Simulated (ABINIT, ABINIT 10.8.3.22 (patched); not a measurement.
**How slowly RPA converges: LiF (P6_3mc)**

Wanted: RPA correlation energy of LiF (P6_3mc), with cost.

Method: LDA and many-body steps on it, plane waves, in ABINIT 10.8.3.22 (patched build).

## 1. The starting structure

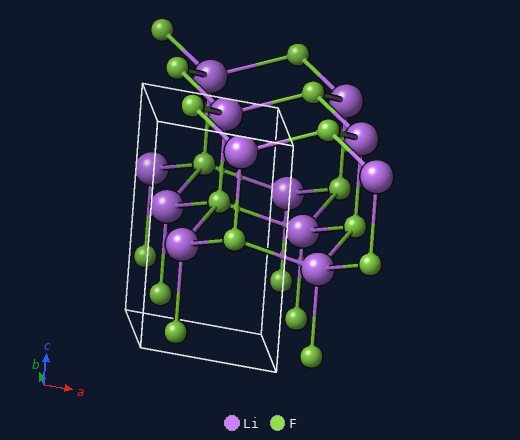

The starting structure, seen slightly off an axis (lithium purple, fluorine green). 2×3×1 cells are drawn. Some periodic images of atoms are drawn too.

The cell and positions are those that the Materials Project relaxed with its own functionals (PBE, PBE+U or r2SCAN), kept fixed. This is not the form that LiF usually takes at ambient conditions.

## 2. Empty states on the mesh, 3×3×2 mesh, 138 bands

This step: ABINIT 10.8.3.22 (patched build); DFT, LDA, plane waves, norm-conserving pseudopotentials.

The sums over transitions need many empty states on a uniform mesh; this step solves for them.

run.abi

```
acell 3*1.0 Angstrom
rprim 
  3.060939817494 -0.000000000024 0.000000000000
  -1.530469908727 2.650851641417 0.000000000000
  0.000000000000 0.000000000000 4.807324570000
ntypat 2
znucl 3 9
natom 4
typat 1 1 2 2
xred 
  0.333333333333 0.666666666667 0.381154260000
  0.666666666667 0.333333333333 0.881154260000
  0.333333333333 0.666666666667 0.993843740000
  0.666666666667 0.333333333333 0.493843740000
pp_dirpath "pseudos"
pseudos "Li.upf, F.upf"
ecut 36
ngkpt 3 3 2
nshiftk 1
shiftk 0 0 0
kptopt 1
chksymbreak 0
iscf -2
irdden 1
istwfk *1
nband 138
nbdbuf 12
tolwfr 1e-09
nstep 60
prtvol 0
indata_prefix "in"
outdata_prefix "out"
tmpdata_prefix "tmp"
```

Command:

```bash
$ abinit run.abi > log
```

Numbers of over 12 decimals in the logs are rounded to 6 here.

The program printed:

```text
.Version 10.8.3.22 of ABINIT. v10.8.2 released Aug 2026.

 Symmetries : space group P6_3 m c (#186); Bravais hP (primitive hexag.)
[... echo of the input left out ...]
== DATASET  1 ==================================================================
-   mpi_nproc: 1, omp_nthreads: -1 (-1 if OMP is not activated)

--- !DatasetInfo
iteration_state: {dtset: 1, }
dimensions: {natom: 4, nkpt: 6, mband: 138, nsppol: 1, nspinor: 1, nspden: 1, mpw: 2730, }
cutoff_energies: {ecut:  36.0, pawecutdg:  -1.0, }
electrons: {nelect:   2.00000000E+01, charge:   0.00000000E+00, occopt:   1.00000000E+00, tsmear:   1.00000000E-02, }

 Real(R)+Recip(G) space primitive vectors, cartesian coordinates (Bohr,Bohr^-1):
 R(1)=  5.7843379  0.0000000  0.0000000  G(1)=  0.1728806  0.0998127  0.0000000
 R(2)= -2.8921690  5.0093836  0.0000000  G(2)=  0.0000000  0.1996254  0.0000000
 R(3)=  0.0000000  0.0000000  9.0845268  G(3)=  0.0000000  0.0000000  0.1100773
 Unit cell volume ucvol=  2.6323296E+02 bohr^3
 Angles (23,13,12)=  9.00000000E+01  9.00000000E+01  1.20000000E+02 degrees

 getcut: wavevector=  0.0000  0.0000  0.0000  ngfft=  32  32  50
         ecut(hartree)=     36.000   => boxcut(ratio)=   2.03775

--- Pseudopotential description ------------------------------------------------
- Li Generated using ONCVPSP code by D. R. Hamann
-  3.00000   3.00000  180309                  znucl, zion, pspdat
12 -1012 1 -1 1944                            pspcod,pspxc,lmax,lloc,mmax
     nproj     2     2     0
  pspatm : epsatm=    2.61415252
         --- l  ekb(1:nproj) -->
             0   -4.854561   -1.448487
             1   -2.179236   -0.444438
 pspatm: atomic psp has been read  and splines computed

- F Generated using ONCVPSP code by D. R. Hamann
-  9.00000   7.00000  201202                  znucl, zion, pspdat
12 -1012 2 -1 824                             pspcod,pspxc,lmax,lloc,mmax
     nproj     2     2     1
  pspatm : epsatm=    4.94580260
         --- l  ekb(1:nproj) -->
             0    6.487052    1.061847
[...]
2   -2.364936
 pspatm: atomic psp has been read  and splines computed

--------------------------------------------------------------------------------

================================================================================
 prteigrs : about to open file out_EIG
 Non-SCF case, kpt    1 (  0.00000  0.00000  0.00000), residuals and eigenvalues=
  5.93E-11  4.96E-11  6.94E-10  3.39E-10  4.36E-10  5.14E-11  1.88E-10  7.37E-11
  3.20E-10  5.68E-10  2.71E-10  1.83E-10  5.91E-11  1.01E-10  3.11E-10  6.32E-11
  3.40E-10  1.16E-10  1.19E-10  3.94E-11  1.18E-10  6.56E-11  1.98E-10  2.19E-10
[...]
1.17E-06  2.21E-05
 -1.5411E+00 -1.5392E+00 -7.9874E-01 -7.8975E-01 -1.8464E-01 -1.1891E-01
 -1.1891E-01 -1.0671E-01 -1.0671E-01 -1.0110E-01  1.7925E-01  3.3405E-01
  4.5524E-01  5.7215E-01  5.7215E-01  6.1217E-01  6.1217E-01  6.3686E-01
[...]
4.2452E+00  4.3024E+00  4.3049E+00  4.3049E+00  4.3103E+00  4.3222E+00
  4.3222E+00  4.4013E+00  4.4013E+00  4.4427E+00  4.4436E+00  4.4436E+00
 prteigrs : prtvol=0 or 1, do not print more k-points.

--- !ResultsGS
iteration_state: {dtset: 1, }
comment   : Summary of ground state results
lattice_vectors:
- [  5.7843379,  -0.0000000,   0.0000000, ]
- [ -2.8921690,   5.0093836,   0.0000000, ]
- [  0.0000000,   0.0000000,   9.0845268, ]
lattice_lengths: [   5.78434,    5.78434,    9.08453, ]
lattice_angles: [ 90.000,  90.000, 120.000, ] # degrees, (23, 13, 12)
lattice_volume:   2.6323296E+02
convergence: {deltae:  0.000E+00, res2:  0.000E+00, residm:  9.910E-10, diffor:  0.000E+00, }
etotal    :  -6.36546068E+01
entropy   :   0.00000000E+00
fermie    :  -1.01102758E-01
cartesian_stress_tensor: null
pressure_GPa: null
xred      :
- [  3.3333E-01,   6.6667E-01,   3.8115E-01, Li]
- [  6.6667E-01,   3.3333E-01,   8.8115E-01, Li]
- [  3.3333E-01,   6.6667E-01,   9.9384E-01,  F]
- [  6.6667E-01,   3.3333E-01,   4.9384E-01,  F]
cartesian_forces: null
force_length_stats: {min: null, max: null, mean: null, }

 Integrated electronic density in atomic spheres:
 ------------------------------------------------
 Atom  Sphere_radius  Integrated_density
[...]
================================================================================

 ----iterations are completed or convergence reached----

 Mean square residual over all n,k,spin=   31.495E-11; max=  99.099E-11
 reduced coordinates (array xred) for    4 atoms
[...]
0.333333333333      0.666666666667      0.993843740000
       0.666666666667      0.333333333333      0.493843740000

 cartesian coordinates (angstrom) at end:
    1      1.333e-11     1.767234     1.832332
    2      1.530470     0.883617     4.235995
    3      1.333e-11     1.767234     4.777729
    4      1.530470     0.883617     2.374067
 length scales=  1.889726125908  1.889726125908  1.889726125908 bohr
              =  1.000000000000  1.000000000000  1.000000000000 angstroms
 prteigrs : about to open file out_EIG
 Eigenvalues (hartree) for nkpt=   6  k points:
 kpt#   1, nband=138, wtk=  0.05556, kpt=  0.0000  0.0000  0.0000 (reduced coord)
[...]
4.03714    4.08971    4.23829    4.24080    4.24080    4.24515    4.24515    4.30236
   4.30487    4.30487    4.31027    4.32216    4.32216    4.40133    4.40134    4.44272
   4.44359    4.44360
 prteigrs : prtvol=0 or 1, do not print more k-points.

== END DATASET(S) ==============================================================
================================================================================

 -outvars: echo values of variables after computation  --------
            nband         138
             nkpt           6
          spgroup         186
 [... the other variables as echoed above ...]

 Calculation completed.
```

The job ended after 84 s (1 MPI rank of Arm Neoverse N1, shared host; peak memory 0.1 GiB).

Numbers from this step:

```
gap                                                           : 7.629 eV
k of the valence top                                          : 0, 0, 0
k of the conduction bottom                                    : 0, 0, 0
least direct gap                                              : 7.629 eV
k points computed                                             : 6
lowest point of the top converged band, above the valence top : 114.6247 eV
```

On this mesh the gap is 7.629 eV.

The density comes from a self-consistent run that is not shown.

## 3. RPA energy: 3×3×2 mesh, 29 bands, screening to 43.5 eV

The RPA dielectric matrix is built and inverted for each q.

This step: RPA screening on LDA, plane waves, norm-conserving pseudopotentials.

Changes to run.abi since step 2:

```diff
@@ -22,10 +22,15 @@
 chksymbreak 0
-iscf -2
-irdden 1
 istwfk *1
-nband 138
-nbdbuf 12
-tolwfr 1e-09
-nstep 60
-prtvol 0
+occopt 1
+irdwfk 1
+optdriver 3
+nband 29
+ecuteps 1.6
+inclvkb 2
+awtr 1
+symchi 1
+gwcalctyp 1
+nfreqre 0
+nfreqim 8
+gwrpacorr 1
 indata_prefix "in"
```

Command:

```bash
$ abinit run.abi > log
```

The program printed:

```text
.Version 10.8.3.22 of ABINIT. v10.8.2 released Aug 2026.

 Symmetries : space group P6_3 m c (#186); Bravais hP (primitive hexag.)
[... echo of the input left out ...]
== DATASET  1 ==================================================================
-   mpi_nproc: 1, omp_nthreads: -1 (-1 if OMP is not activated)

--- !DatasetInfo
iteration_state: {dtset: 1, }
dimensions: {natom: 4, nkpt: 6, mband: 29, nsppol: 1, nspinor: 1, nspden: 1, mpw: 2730, }
cutoff_energies: {ecut:  36.0, pawecutdg:  -1.0, }
electrons: {nelect:   2.00000000E+01, charge:   0.00000000E+00, occopt:   1.00000000E+00, tsmear:   1.00000000E-02, }

 SCREENING: Calculation of the susceptibility and dielectric matrices

 Based on a program developped by R.W. Godby, V. Olevano, G. Onida, and L. Reining.
 Incorporated in ABINIT by V. Olevano, G.-M. Rignanese, and M. Torrent.
.Using double precision arithmetic ; gwpc =  8

[... cell and pseudopotentials left out ...]
--------------------------------------------------------------------------------

 ==== K-mesh for the wavefunctions ====
 Number of points in the irreducible wedge :     6
[... list of points left out ...]
 Together with 12 symmetry operations and time-reversal symmetry
 yields    18 points in the full Brillouin Zone.

 ==== Q-mesh for the screening function ====
 Number of points in the irreducible wedge :     6
[... list of points left out ...]
 Together with 12 symmetry operations and time-reversal symmetry
 yields    18 points in the full Brillouin Zone.

 setmesh: FFT mesh size selected  =    15x   15x   30
          total number of points  =         6750

 vcoul_init : cutoff-mode = AUXILIARY_FUNCTION
 q-points for optical limit:   1
     1)      0.000010    0.000020    0.000030

- screening: taking advantage of time-reversal symmetry
- Maximum band index for partially occupied states nbvw = 10
- Remaining bands to be divided among processors   nbcw = 19
- Number of bands treated by each node ~19

 Number of electrons calculated from density =   20.0000; Expected =   20.0000
 average of density, n =  0.075978
 r_s =    1.4647
 omega_plasma =   26.5889 [eV]

 calculating chi0 at frequencies [eV] :
  1    0.000000E+00    0.000000E+00
  2    0.000000E+00    1.343289E+03
  3    0.000000E+00    2.404413E+02
[...]
8    0.000000E+00    3.079585E+00
  9    0.000000E+00    5.512287E-01

--------------------------------------------------------------------------------
  q-point number  1        q = ( 0.000000, 0.000000, 0.000000) [r.l.u.]
--------------------------------------------------------------------------------
[... chi0 elements left out ...]
  [... further frequencies ...]

 For q-point:  0.000010 0.000020 0.000030
  dielectric constant =   1.8529
  dielectric constant without local fields =   1.9105

  Average fulfillment of the sum rule on Im[epsilon] for q-point    1 :     29.04  [%]
[... wings left out ...]
  q-point number  2        q = ( 0.333333, 0.000000, 0.000000) [r.l.u.]
--------------------------------------------------------------------------------
[... chi0 elements left out ...]
  [... further frequencies ...]

  Average fulfillment of the sum rule on Im[epsilon] for q-point    2 :     36.25  [%]

 [... 4 further q-points ...]
```

The job ended after 5.9 s (1 MPI rank; peak memory 0.11 GiB).

This step gave:

| Item | Value |
| --- | --- |
| ε∞ with local fields, on this mesh, along the program's q direction | 1.853 |
| the same without local fields | 1.911 |
| plasma frequency | 26.59 eV |
| plane waves in the screening matrix | 23 |
| RPA correlation energy | -2.738 eV |

Local fields lower ε∞ by 3 %. On a Γ-centred mesh this coarse the value itself is usually too large, while a short band sum pulls it down.

## 4. RPA energy: 3×3×2 mesh, 51 bands, screening to 70.7 eV

Changes to run.abi since step 3:

```diff
@@ -26,4 +26,4 @@
 optdriver 3
-nband 29
-ecuteps 1.6
+nband 51
+ecuteps 2.6
 inclvkb 2
```

Command:

```bash
$ abinit run.abi > log
```

The program printed:

```text
.Version 10.8.3.22 of ABINIT. v10.8.2 released Aug 2026.

 Symmetries : space group P6_3 m c (#186); Bravais hP (primitive hexag.)
[... echo of the input left out ...]
== DATASET  1 ==================================================================
-   mpi_nproc: 1, omp_nthreads: -1 (-1 if OMP is not activated)

--- !DatasetInfo
iteration_state: {dtset: 1, }
dimensions: {natom: 4, nkpt: 6, mband: 51, nsppol: 1, nspinor: 1, nspden: 1, mpw: 2730, }
cutoff_energies: {ecut:  36.0, pawecutdg:  -1.0, }
electrons: {nelect:   2.00000000E+01, charge:   0.00000000E+00, occopt:   1.00000000E+00, tsmear:   1.00000000E-02, }

 SCREENING: Calculation of the susceptibility and dielectric matrices

 Based on a program developped by R.W. Godby, V. Olevano, G. Onida, and L. Reining.
 Incorporated in ABINIT by V. Olevano, G.-M. Rignanese, and M. Torrent.
.Using double precision arithmetic ; gwpc =  8

[... cell and pseudopotentials left out ...]
--------------------------------------------------------------------------------

 ==== K-mesh for the wavefunctions ====
 Number of points in the irreducible wedge :     6
[...]
- Number of bands treated by each node ~41

 Number of electrons calculated from density =   20.0000; Expected =   20.0000
 average of density, n =  0.075978
 r_s =    1.4647
 omega_plasma =   26.5889 [eV]

 calculating chi0 at frequencies [eV] :
  1    0.000000E+00    0.000000E+00
  2    0.000000E+00    1.343289E+03
  3    0.000000E+00    2.404413E+02
[...]
8    0.000000E+00    3.079585E+00
  9    0.000000E+00    5.512287E-01

--------------------------------------------------------------------------------
  q-point number  1        q = ( 0.000000, 0.000000, 0.000000) [r.l.u.]
--------------------------------------------------------------------------------
[... chi0 elements left out ...]
  [... further frequencies ...]

 For q-point:  0.000010 0.000020 0.000030
  dielectric constant =   1.8759
  dielectric constant without local fields =   1.9590

  Average fulfillment of the sum rule on Im[epsilon] for q-point    1 :     47.25  [%]
[... wings left out ...]
  q-point number  2        q = ( 0.333333, 0.000000, 0.000000) [r.l.u.]
--------------------------------------------------------------------------------
[... chi0 elements left out ...]
  [... further frequencies ...]

  Average fulfillment of the sum rule on Im[epsilon] for q-point    2 :     53.88  [%]

 [... 4 further q-points ...]
```

It took 13 s on 1 MPI rank; peak memory 0.12 GiB.

This step gave:

* ε∞ with local fields, on this mesh, along the program's q direction: 1.876
* the same without local fields: 1.959
* plasma frequency: 26.59 eV
* plane waves in the screening matrix: 55
* RPA correlation energy: -6.345 eV

## 5. RPA energy: 3×3×2 mesh, 85 bands, screening to 108.8 eV

Changes to run.abi since step 4:

```diff
@@ -26,4 +26,4 @@
 optdriver 3
-nband 51
-ecuteps 2.6
+nband 85
+ecuteps 4
 inclvkb 2
```

Command:

```bash
$ abinit run.abi > log
```

The program printed:

```text
.Version 10.8.3.22 of ABINIT. v10.8.2 released Aug 2026.

 Symmetries : space group P6_3 m c (#186); Bravais hP (primitive hexag.)
[... echo of the input left out ...]
== DATASET  1 ==================================================================
-   mpi_nproc: 1, omp_nthreads: -1 (-1 if OMP is not activated)

--- !DatasetInfo
iteration_state: {dtset: 1, }
dimensions: {natom: 4, nkpt: 6, mband: 85, nsppol: 1, nspinor: 1, nspden: 1, mpw: 2730, }
cutoff_energies: {ecut:  36.0, pawecutdg:  -1.0, }
[...]
[... chi0 elements left out ...]
  [... further frequencies ...]

 For q-point:  0.000010 0.000020 0.000030
  dielectric constant =   1.8747
  dielectric constant without local fields =   1.9752

  Average fulfillment of the sum rule on Im[epsilon] for q-point    1 :     63.29  [%]
[... wings left out ...]
  q-point number  2        q = ( 0.333333, 0.000000, 0.000000) [r.l.u.]
--------------------------------------------------------------------------------
[... chi0 elements left out ...]
  [... further frequencies ...]

  Average fulfillment of the sum rule on Im[epsilon] for q-point    2 :     68.93  [%]

 [... 4 further q-points ...]
```

Run time: 28 s. Hardware: 1 MPI rank; peak memory 0.18 GiB.

Numbers from this step:

- ε∞ with local fields, on this mesh, along the program's q direction: 1.875
- the same without local fields: 1.975
- plasma frequency: 26.59 eV
- plane waves in the screening matrix: 99
- RPA correlation energy: -10.45 eV

## 6. RPA energy: 3×3×2 mesh, 126 bands, screening to 144.2 eV

Changes to run.abi since step 5:

```diff
@@ -26,4 +26,4 @@
 optdriver 3
-nband 85
-ecuteps 4
+nband 126
+ecuteps 5.3
 inclvkb 2
```

Command:

```bash
$ abinit run.abi > log
```

The program printed:

```text
.Version 10.8.3.22 of ABINIT. v10.8.2 released Aug 2026.

 Symmetries : space group P6_3 m c (#186); Bravais hP (primitive hexag.)
[... echo of the input left out ...]
== DATASET  1 ==================================================================
-   mpi_nproc: 1, omp_nthreads: -1 (-1 if OMP is not activated)

--- !DatasetInfo
iteration_state: {dtset: 1, }
dimensions: {natom: 4, nkpt: 6, mband: 126, nsppol: 1, nspinor: 1, nspden: 1, mpw: 2730, }
cutoff_energies: {ecut:  36.0, pawecutdg:  -1.0, }
[...]
[... chi0 elements left out ...]
  [... further frequencies ...]

 For q-point:  0.000010 0.000020 0.000030
  dielectric constant =   1.8746
  dielectric constant without local fields =   1.9796

  Average fulfillment of the sum rule on Im[epsilon] for q-point    1 :     73.48  [%]
[... wings left out ...]
  q-point number  2        q = ( 0.333333, 0.000000, 0.000000) [r.l.u.]
--------------------------------------------------------------------------------
[... chi0 elements left out ...]
  [... further frequencies ...]

  Average fulfillment of the sum rule on Im[epsilon] for q-point    2 :     78.13  [%]

 [... 4 further q-points ...]
```

The job ended after 58 s (1 MPI rank; peak memory 0.26 GiB).

Numbers from this step:

```
ε∞ with local fields, on this mesh, along the program's q direction : 1.875
the same without local fields                                       : 1.980
plasma frequency                                                    : 26.59 eV
plane waves in the screening matrix                                 : 147
RPA correlation energy                                              : -13.50 eV
```

## 7. RPA energy: 3×3×2 mesh, 51 bands, screening to 136.1 eV, 2 frequencies

Changes to run.abi since step 6:

```diff
@@ -26,4 +26,4 @@
 optdriver 3
-nband 126
-ecuteps 5.3
+nband 51
+ecuteps 5
 inclvkb 2
@@ -33,3 +33,3 @@
 nfreqre 0
-nfreqim 8
+nfreqim 2
 gwrpacorr 1
```

Command:

```bash
$ abinit run.abi > log
```

The program printed:

```text
.Version 10.8.3.22 of ABINIT. v10.8.2 released Aug 2026.

 Symmetries : space group P6_3 m c (#186); Bravais hP (primitive hexag.)
[... echo of the input left out ...]
== DATASET  1 ==================================================================
-   mpi_nproc: 1, omp_nthreads: -1 (-1 if OMP is not activated)

--- !DatasetInfo
iteration_state: {dtset: 1, }
dimensions: {natom: 4, nkpt: 6, mband: 51, nsppol: 1, nspinor: 1, nspden: 1, mpw: 2730, }
cutoff_energies: {ecut:  36.0, pawecutdg:  -1.0, }
[...]
[... chi0 elements left out ...]
  [... further frequencies ...]

 For q-point:  0.000010 0.000020 0.000030
  dielectric constant =   1.8669
  dielectric constant without local fields =   1.9590

  Average fulfillment of the sum rule on Im[epsilon] for q-point    1 :     44.63  [%]
[... wings left out ...]
  q-point number  2        q = ( 0.333333, 0.000000, 0.000000) [r.l.u.]
--------------------------------------------------------------------------------
[... chi0 elements left out ...]
  [... further frequencies ...]

  Average fulfillment of the sum rule on Im[epsilon] for q-point    2 :     51.93  [%]

 [... 4 further q-points ...]
```

Wall time 16 s (1 MPI rank); peak memory 0.14 GiB.

Numbers from this step:

```yaml
eps_infinity_with_local_fields_on_this_mesh_along_the_program_s_q_direction: 1.867
the_same_without_local_fields: 1.959
plasma_frequency: 26.59 eV
plane_waves_in_the_screening_matrix: 135
rpa_correlation_energy: -8.352 eV
```

## 8. The rungs together

Times are wall times on 1 MPI rank of Arm Neoverse N1, shared host, good to a factor of about two.

```
bands  cutoff (eV)  plane waves  frequencies  E_c (eV/atom)   time
   29         43.5           23            8         -0.684  5.9 s
   51         70.7           55            8         -1.586   13 s
   85        108.8           99            8         -2.614   28 s
  126        144.2          147            8         -3.374   58 s
   51        136.1          135            2         -2.088   16 s
```

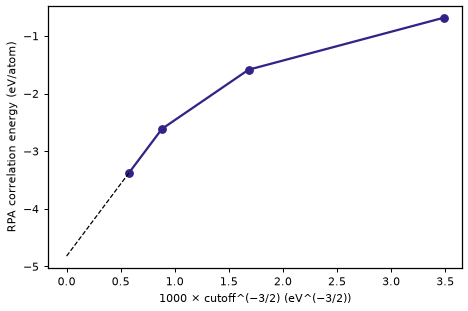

Correlation energy against the cutoff to the power −3/2; dashed, the line to the limit.

## 9. What came out

```
3×3×2 mesh, 29 bands, screening to 43.5 eV   : -0.684 eV/atom
3×3×2 mesh, 51 bands, screening to 70.7 eV   : -1.586 eV/atom
3×3×2 mesh, 85 bands, screening to 108.8 eV  : -2.614 eV/atom
3×3×2 mesh, 126 bands, screening to 144.2 eV : -3.374 eV/atom
limit by the two highest rungs               : -4.82 eV/atom
```

In words: Rows off the diagonal of bands and cutoff are checks and stay out of the ladder. The energy is still falling: −0.761 eV/atom over the last rung. A line in cutoff^(−3/2) puts the limit near -4.82 eV/atom, 43 % beyond the top rung; the pair below gives -3.74, so the estimate is rough. The value holds the valence electrons of these pseudopotentials alone, on one mesh; differences between structures converge far faster than the total.

[Paths, hosts, dates, memory and timing lines, banners, echoed tables and standing remarks are left out of the program output.]

[Logs are printed without paths, hosts, clocks, repeated set-up lines and the standing remarks that a program may print on its own settings, such as how far it seeks lower states.]

[Runs of the session that timed out or met a known fault of the program may be left out.]

[Hosts, paths, dates, database ids (printed as entryN), source tags and the programs' standing remarks are cut or masked in the printed files.]

[G0W0 gaps are taken among the corrected bands and points alone; a level outside them can change the order at an edge.]

[Where the unnamed code stands beside ABINIT at settings called matched, ABINIT's density can come from a denser mesh and the files from another edition; pairs whose starting gaps differed by over 0.03 eV were left out, so agreement reads better than it is.]
